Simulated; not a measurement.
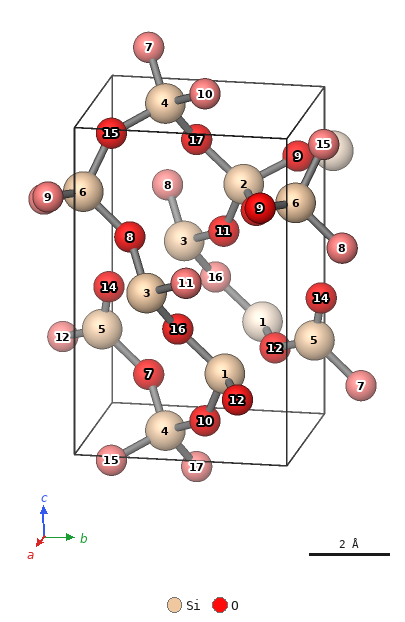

The input geometry (ball-and-stick view of the cell of the calculation, seen slightly off an axis; neighbours outside the cell are drawn fainter; atoms are numbered from 1 in the order of the input). Near neighbours in the crystal (not all of them lie inside the picture): Si has 3 O at 1.16 to 1.63 Å; Si has 4 O at 1.62 to 1.63 Å; O has 2 Si at 1.62 to 1.63 Å; O has 1 Si at 1.16 Å.

## Run report: Si6O11 (charge +2), single-point calculation

- system: Si6O11 (defect cell, 17 atoms in the cell, total charge +2)
- method: DFT PBE+D3(BJ), scalar-relativistic, plane waves, PAW, PAW set soft_1, no spin polarisation

The structure derives from an entry of the Crystallography Open Database. Figures and captions count atoms from 1; the log counts them from 0 in places.

## Log
```
Engine: dft, aarch64-unknown-linux-gnu
Pseudopotentials: kind: paw
Pseudopotential: Si, paw, valence charge 4, recommended cutoff 420 eV (normal), [file]
Pseudopotential: O, paw, valence charge 6, recommended cutoff 420 eV (normal), [file]
Functional definition: PBE
  parameter kappa = 0.804
  parameter beta = 0.06672455060314922
  exchange = pbe_x(kappa = kappa, mu = beta*pi^2/3)
  correlation = pbe_c(beta = beta)
Crystal: 17 atoms, lattice volume = 226.804 Å³
Basis set: ecut = 420 eV, 4427 PW (Γ), exchange–correlation on 72×80×120 points (8 copies of the dense FFT grid, shifted against one another)
Bands: 61, of which v1, the nominal top of the filled ones, is band 44 counted from 1 (43 counted from 0)
Symmetry: 1 space group operations
Space group: P1 (ITA 1), of the structure as read, at distance tolerance 6.1e-5 Å
k-points: 20 of 32 (time reversal used)
Non-local potential: Si, projectors of the file, l = 0: 2, l = 1: 2, l = 2: 1
Non-local potential: O, projectors of the file, l = 0: 2, l = 1: 2, l = 2: 1
PAW form: soft (Blöchl's): semilocal exchange-correlation on the pseudo side does not see the compensation charge
PAW one-centre angular grid: Si, 110 points (default); XC on 64 Gauss nodes
PAW one-centre angular grid: O, 110 points (default); XC on 64 Gauss nodes
Initial density: superposition of atomic densities (chi_scale 0.1, normalization cell, long waves kept (reshape's long-wave potential 0.25 eV rms))
Initial wavefunctions: pseudopotential atomic-orbital guess
Functional: x = pbe(κ = 0.804, μ = 0.2195149727645171), c = pbe(β = 0.06672455060314922)
SCF iter   1: F=—  HF=-10094.934701 eV  |F-HF|=—  |Δ(HF+E_count)|=         —  Δρ=1.89e-1  dr2=7.60e1  ethr=3.10e-3  ⟨swp⟩=6.0  Hψ=5884  notcnv=0  defer=81
preconditioner: auto → Resta (q_TF=auto, 2.330 Å⁻¹)  ε∞=2.7  [insulator: Δε(μ)=4.227 eV  Ē_g=17.744 eV  σ=0.050 eV  W_gap=1.00  n_scr=48 (ndim 8)  ℏωp=23.1 eV  f_vac=0.004  D(μ)=0.00/eV (n_scr^D=0)  ε∞_Penn≈2.7]
SCF iter   2: F=—  HF=-10072.302280 eV  |F-HF|=—  |Δ(HF+E_count)|=    2.26e1  Δρ=5.88e-2  dr2=3.55e0  ethr=3.10e-3  ⟨swp⟩=4.5  Hψ=3308  notcnv=0  defer=229
preconditioner: auto → Kerker (q_TF=auto, 2.330 Å⁻¹)  [metal: Δε(μ)=0.043 eV  Ē_g=15.482 eV  σ=0.050 eV  W_gap=0.40  n_scr=48 (ndim 8)  ℏωp=23.1 eV  f_vac=0.011 (ignored in choosing the arm: the first look at the density read no void)  D(μ)=3.16/eV (n_scr^D=16)]
SCF iter   3: F=—  HF=-10071.734633 eV  |F-HF|=—  |Δ(HF+E_count)|=   5.68e-1  Δρ=2.91e-2  dr2=1.50e0  ethr=3.10e-3  ⟨swp⟩=2.4  Hψ=1690  notcnv=0  defer=227
SCF iter   4: F=—  HF=-10071.579714 eV  |F-HF|=—  |Δ(HF+E_count)|=   1.55e-1  Δρ=1.49e-2  dr2=4.39e-1  ethr=1.70e-3  ⟨swp⟩=3.0  Hψ=1172  notcnv=0  defer=227
SCF iter   5: F=—  HF=-10071.548949 eV  |F-HF|=—  |Δ(HF+E_count)|=   3.08e-2  Δρ=6.46e-3  dr2=1.97e-1  ethr=4.99e-4  ⟨swp⟩=2.0  Hψ=1143  notcnv=0  defer=227
SCF iter   6: F=—  HF=-10071.556618 eV  |F-HF|=—  |Δ(HF+E_count)|=   7.67e-3  Δρ=3.32e-3  dr2=5.61e-2  ethr=2.24e-4  ⟨swp⟩=2.5  Hψ=1311  notcnv=0  defer=234
SCF iter   7: F=—  HF=-10071.558099 eV  |F-HF|=—  |Δ(HF+E_count)|=   1.48e-3  Δρ=1.18e-3  dr2=7.21e-3  ethr=6.37e-5  ⟨swp⟩=2.0  Hψ=1225  notcnv=0  defer=234
SCF iter   8: F=—  HF=-10071.559131 eV  |F-HF|=—  |Δ(HF+E_count)|=   1.03e-3  Δρ=3.64e-4  dr2=8.01e-4  ethr=8.19e-6  ⟨swp⟩=2.2  Hψ=1585  notcnv=0  defer=234
SCF iter   9: F=—  HF=-10071.559258 eV  |F-HF|=—  |Δ(HF+E_count)|=   1.27e-4  Δρ=1.08e-4  dr2=9.71e-5  ethr=9.10e-7  ⟨swp⟩=2.6  Hψ=1696  notcnv=0  defer=234
SCF iter  10: F=—  HF=-10071.559207 eV  |F-HF|=—  |Δ(HF+E_count)|=   5.15e-5  Δρ=6.77e-5  dr2=3.77e-5  ethr=1.10e-7  ⟨swp⟩=2.5  Hψ=1680  notcnv=0  defer=234
SCF iter  11: F=—  HF=-10071.559206 eV  |F-HF|=—  |Δ(HF+E_count)|=   9.17e-7  Δρ=4.33e-5  dr2=1.05e-5  ethr=4.28e-8  ⟨swp⟩=2.1  Hψ=1622  notcnv=0  defer=234
SCF iter  12: F=—  HF=-10071.559206 eV  |F-HF|=—  |Δ(HF+E_count)|=   3.12e-7  Δρ=1.88e-5  dr2=2.45e-6  ethr=1.19e-8  ⟨swp⟩=1.9  Hψ=1502  notcnv=0  defer=234
SCF iter  13: F=—  HF=-10071.559205 eV  |F-HF|=—  |Δ(HF+E_count)|=   1.72e-7  Δρ=5.47e-6  dr2=5.46e-7  ethr=2.78e-9  ⟨swp⟩=2.0  Hψ=1592  notcnv=0  defer=234
SCF iter  14: F=—  HF=-10071.559205 eV  |F-HF|=—  |Δ(HF+E_count)|=   8.17e-8  Δρ=4.21e-6  dr2=1.60e-7  ethr=6.20e-10  ⟨swp⟩=2.1  Hψ=1634  notcnv=0  defer=234
SCF iter  15: F=-10071.559205 eV  HF=-10071.559205 eV  |F-HF|=6.93e-9  |Δ(HF+E_count)|=   1.36e-8  Δρ=1.92e-6  dr2=1.69e-8  ethr=1.14e-10  ⟨swp⟩=23.4  Hψ=12251  notcnv=0
SCF 1 converged in 15 iterations: F = -10071.559205 eV  dr2 = 1.69e-8
  greatest PAW one-centre occupation: 0.905 electrons in one spin orbital (limit 2), on the O atom at site 13 (counted from 0), in its partial waves of l = 0
```

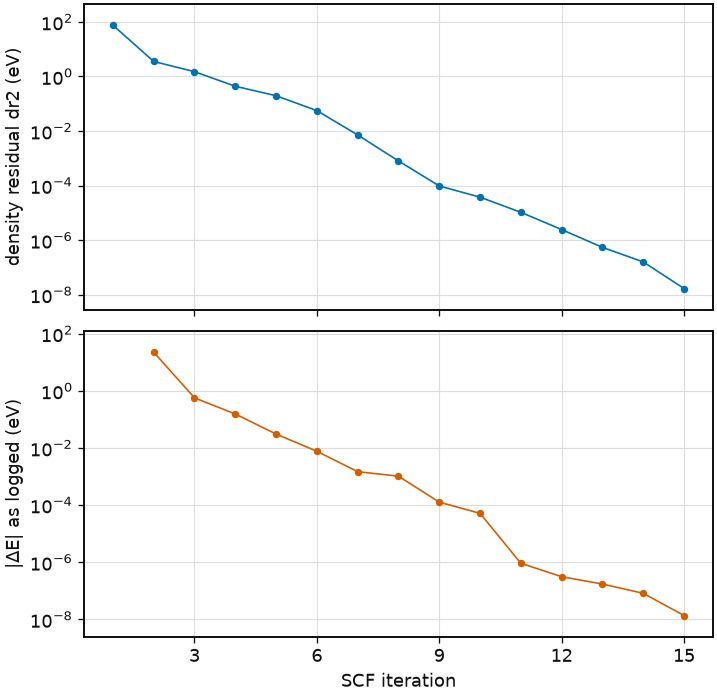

Convergence of the self-consistent field: density residual dr2 and size of the energy change against the SCF iteration. The residual falls at every step.

```
SCF converged after 15 iterations
Free energy (F): -10071.559205 eV
Harris-Foulkes:  -10071.559205 eV  (|F-HF|=6.93e-9)
Internal energy: -10071.548751 eV  (E = F + TS)
E sigma→0 (E₀):  -10071.553978 eV
Entropy (-TS):   -0.010455 eV (-0.615 meV/atom)
Fermi energy:    2.536061 eV
--- Per-component energies (eV) ---
  E_band       = -414.792821
  E_kinetic    = 2131.143419
  E_local      = -5593.048396  (includes V_loc(G=0)·N_el)
  E_nonlocal   = 714.547355
  E_hartree    = 2054.446152
  E_xc         = -1113.328361
  E_vxc        = -1274.258233  (∫ρ·V_xc dr)
  E_paw        = -4872.107228  (= ΣΔE_a)
  E_vpaw       = -502.076819  (= ΣTr[D̂ρ^β])
  E_aug_tail   = 0.009091  (compensation charges beyond the density's cutoff)
  E_ewald      = -3390.780508
  E_disp       = -2.430274  (pairwise vdW)
  E_smearing   = -0.010455  (= −TS)
  E_closure    = -0.000000  (closes the sum)
  E_deformation_potential = 22.871867  (in the stress; not in F)
  Σ components = -10071.559205   (vs F -10071.559205, Δ=0.00e0)
--- Forces (eV/Å), atoms counted from 1 ---
  atom   1  Si    -2.66158455     1.06476224    -2.60258531
  atom   2  Si     0.57341972     0.64875637     0.13400303
  atom   3  Si     2.40354217     1.63705995     1.64987559
  atom   4  Si    -1.04537311    -1.67434875    -0.77129048
  atom   5  Si   -48.32352658   -34.43272105    -8.40111016
  atom   6  Si     0.42295633     0.36061918    -0.86808928
  atom   7  O      0.36905733     0.50718051    -0.80737538
  atom   8  O     -2.00843856    -0.09203454     0.12670443
  atom   9  O     -0.14271385    -0.03390600    -0.00506791
  atom  10  O      0.97416708     1.06325565     1.65244608
  atom  11  O     -1.17004336    -1.19216220    -1.42036873
  atom  12  O      0.23885094    -1.07194952    -0.12926020
  atom  13  O     -0.20547584     0.04180198     0.07667786
  atom  14  O     50.08460705    32.99556078    11.30908319
  atom  15  O      0.49598762     0.24613117     0.39249867
  atom  16  O     -0.18319760    -0.25437148    -0.27500328
  atom  17  O      0.17775746     0.18635749    -0.06114269
  max |Σ_I F_I| component: 8.24e-6 eV/Å
--- Stress (GPa, compression-positive) ---
       32.964518      24.248024       4.382838
       24.248035      17.467174       6.926859
        4.382858       6.926889       2.133955
  P = ⅓ Tr σ = 17.5219 GPa (175.219 kbar)
--- Band table (eV; the first three rows and the last of 20) ---
  k-point 0: bands = ["-17.5776", "-16.9393", "-16.4578", "-16.4043", "-16.0174", "-15.5377", "-15.4450", "-15.1909", "-14.7569", "-14.5917", "-14.3688", "-6.4505", "-5.4769", "-5.3698", "-5.2453", "-3.9652", "-3.4507", "-2.9809", "-2.8413", "-2.6174", "-2.5190", "-2.1819", "-1.8290", "-1.2176", "-0.9845", "-0.8015", "-0.6764", "-0.4163", "-0.2528", "-0.1279", "-0.0021", "0.1171", "0.2101", "0.4745", "0.6592", "0.9109", "1.0297", "1.0852", "1.3203", "1.4645", "1.6590", "1.8832", "1.9878", "2.3723", "2.5107", "6.0733", "8.2646", "9.0648", "9.5159", "9.9832", "10.6864", "11.4445", "11.7406", "11.8605", "12.3586", "12.7541", "12.9239", "12.9875", "13.3507", "13.4369", "13.7353"]
  k-point 1: bands = ["-17.5650", "-16.9219", "-16.6858", "-16.1151", "-16.0648", "-15.5524", "-15.4444", "-15.2260", "-14.7492", "-14.5962", "-14.3688", "-6.3614", "-5.5977", "-5.4594", "-5.1914", "-3.7685", "-3.4464", "-3.0912", "-2.8579", "-2.6585", "-2.5140", "-2.1819", "-1.8395", "-1.2591", "-0.9831", "-0.7693", "-0.6880", "-0.4442", "-0.1697", "-0.0634", "0.0796", "0.0835", "0.2894", "0.4193", "0.7121", "0.7398", "0.9369", "1.0914", "1.2157", "1.5450", "1.6577", "1.9209", "2.0760", "2.3779", "2.5103", "6.0265", "8.2565", "9.0803", "9.4550", "10.2611", "10.7836", "11.0930", "11.6264", "12.0466", "12.2786", "12.6171", "12.6537", "13.1472", "13.2801", "13.7119", "13.8214"]
  k-point 2: bands = ["-17.5145", "-17.0294", "-16.4492", "-16.3158", "-16.0241", "-15.6616", "-15.5246", "-15.0664", "-14.8182", "-14.5154", "-14.3671", "-6.6397", "-5.6386", "-5.3146", "-4.7098", "-4.0353", "-3.5464", "-3.1479", "-2.7822", "-2.6265", "-2.4951", "-2.2031", "-1.7652", "-1.3117", "-1.0476", "-0.8555", "-0.4828", "-0.4368", "-0.2973", "-0.0770", "0.0376", "0.1279", "0.2682", "0.4408", "0.6515", "0.8755", "0.9847", "1.1028", "1.3130", "1.4223", "1.5901", "1.8556", "2.1307", "2.5076", "2.5681", "5.8320", "8.3960", "9.1650", "9.8146", "10.2372", "10.7301", "11.2594", "11.6817", "11.8426", "12.1258", "12.5233", "12.8560", "13.1307", "13.1982", "13.3750", "13.5480"]
  k-point 19: bands = ["-17.4409", "-17.0477", "-16.4477", "-16.1475", "-15.9431", "-15.7778", "-15.5403", "-15.0808", "-14.8674", "-14.6653", "-14.4481", "-6.6030", "-5.5655", "-5.3309", "-4.4110", "-4.2111", "-3.4296", "-3.3551", "-3.0330", "-2.8229", "-2.4365", "-2.1701", "-1.6511", "-1.3989", "-1.0715", "-0.8170", "-0.5874", "-0.3869", "-0.1646", "-0.0068", "0.1070", "0.1655", "0.4872", "0.5213", "0.6207", "0.7170", "0.9203", "1.1740", "1.4425", "1.5504", "1.7723", "1.9233", "2.0365", "2.1174", "3.1456", "6.0319", "7.3515", "9.1778", "10.1311", "10.5122", "10.9787", "11.3975", "11.9031", "12.2245", "12.3694", "12.5068", "12.6211", "12.8025", "12.9251", "13.3761", "13.4498"]
```

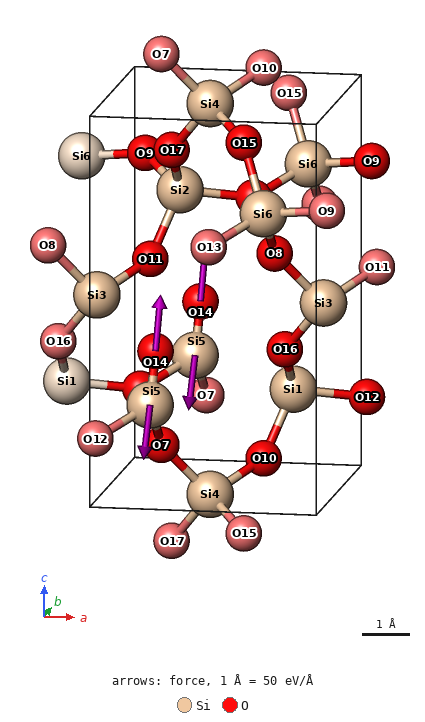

Forces on the atoms as pink arrows (ball-and-stick view of the cell of the calculation, seen slightly off an axis; neighbours outside the cell are drawn fainter; atoms are numbered from 1 in the order of the input); the smallest are left out. The largest act on O14 (61.03 eV/Å); Si5 (59.93 eV/Å). The geometry is not a stationary point of this energy.

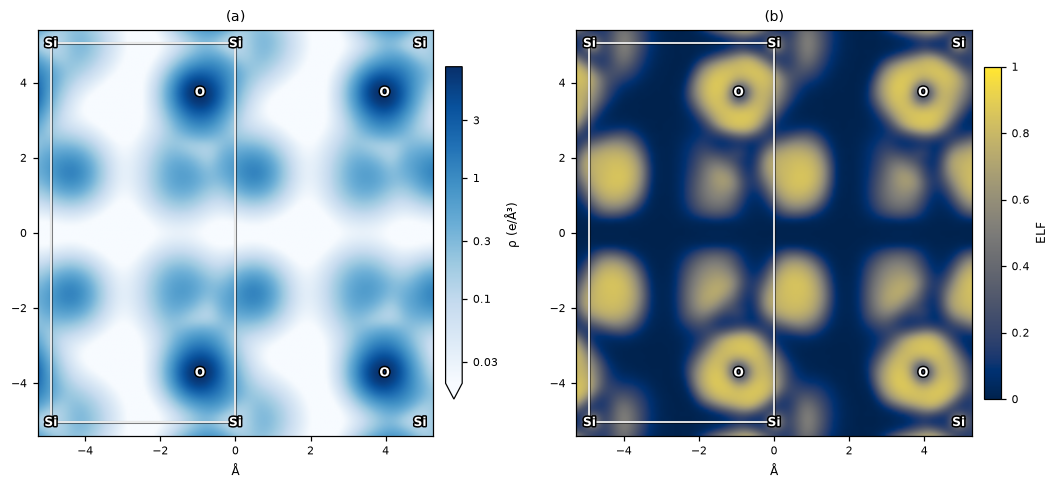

(a) valence electron density; (b) ELF on the (011) plane of the calculation cell. The section cuts through Si and O sites. Away from the nuclei the density in this plane falls to 0.006 e/Å³ at its lowest. Core electrons are frozen (PAW), so the fields are smoothed inside the atomic spheres.

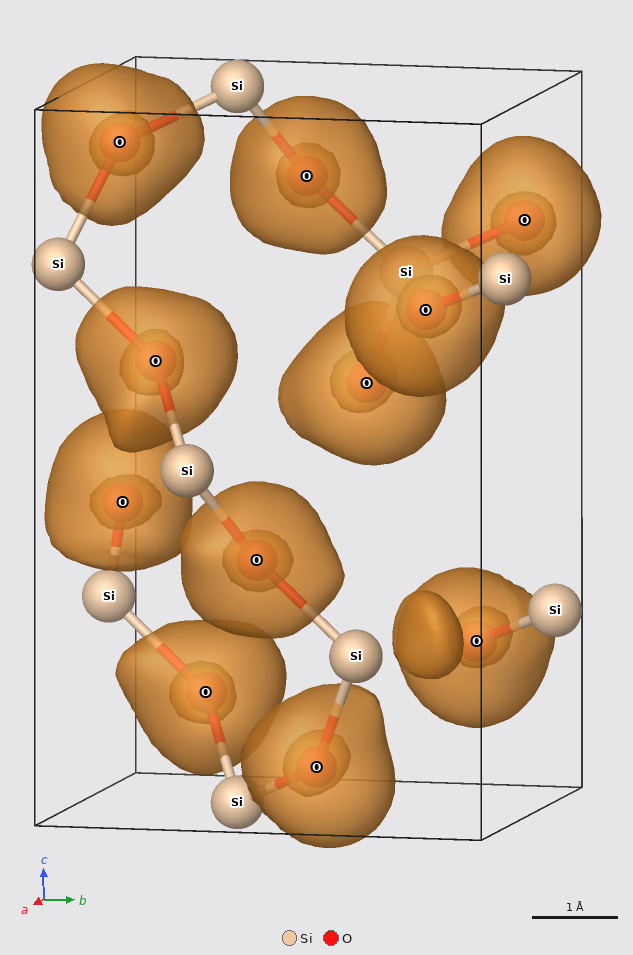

Isosurface of the ELF at 0.7 (orange), seen slightly off an axis. Core shells and regions of very low density are left out. Sticks mark near contacts. The outline is the calculation cell. Values along the shortest contacts: Si–O (1.16 Å): the ELF peaks at about 0.80 between the atoms (inside overlapping PAW spheres, so only a guide) (a polar covalent bond).

The run was set up as follows.

## Input
```yaml
crystal:
  lattice:
    - [-2.4573906087, 4.2563253884, 0.0]
    - [0.0, 0.0, 5.4210324304]
    - [7.3721718262, 4.2563253883, 0.0]
  atoms:
    - { symbol: Si, position: [0.7669799462, 0.6666666667, 0.2330200538] }
    - { symbol: Si, position: [0.2669799462, 0.6666666667, 0.7330200538] }
    - { symbol: Si, position: [0.9660401075, 0.3333333333, 0.5] }
    - { symbol: Si, position: [0.4660401075, 0.3333333333, 0.0] }
    - { symbol: Si, position: [0.2669799462, 0.0, 0.2669799462] }
    - { symbol: Si, position: [0.7669799462, 0.0, 0.7669799462] }
    - { symbol: O, position: [0.2730030153, 0.2203350802, 0.1370425925] }
    - { symbol: O, position: [0.7730030153, 0.2203350802, 0.6370425925] }
    - { symbol: O, position: [0.0690623811, 0.8870017469, 0.7949771961] }
    - { symbol: O, position: [0.6579346037, 0.5536684135, 0.0679802114] }
    - { symbol: O, position: [0.1579346037, 0.5536684135, 0.5679802114] }
    - { symbol: O, position: [0.0690623811, 0.7796649198, 0.2050228039] }
    - { symbol: O, position: [0.5690623811, 0.7796649198, 0.7050228039] }
    - { symbol: O, position: [0.2840590833, 0.0349562906, 0.4005434347] }
    - { symbol: O, position: [0.6579346037, 0.1129982531, 0.9320197886] }
    - { symbol: O, position: [0.7730030153, 0.4463315865, 0.3629574075] }
    - { symbol: O, position: [0.2730030153, 0.4463315865, 0.8629574075] }
total_charge: 2
basis:
  ecutwfc: 420
kpoints:
  mp_grid: { grid: [4, 4, 2] }
hamiltonian:
  xc: pbe
  pseudopotentials: { kind: paw, paw: { folder: soft_1 } }
  dispersion: d3bj
scf:
  occupations: { method: gaussian, width: 0.05 }
output:
  forces: true
  stress: true
  eigenvalues: true
  write_density: true
  write_potential: true
  elf: true
  volumetric_format: npy
```

Command:
```bash
dft run input.yaml --threads 4 --pin off --max-ram 8192MiB --backend cpu --events-out ev --progress --plain --runs-dir out
```

## Results in brief

```csv
quantity,value
outcome,converged
electrons treated,88
free energy,−10071.5592 eV
Fermi energy,2.536 eV
gap on the k-point mesh,none (metallic)
pressure,17.52 GPa
largest force (length of the vector),61.033 eV/Å
hardware,"4 threads of Arm Neoverse V2, 24 GiB of memory available, shared host"
wall time,9.6 s (CPU time 37 s)
peak memory,0.68 GiB
```
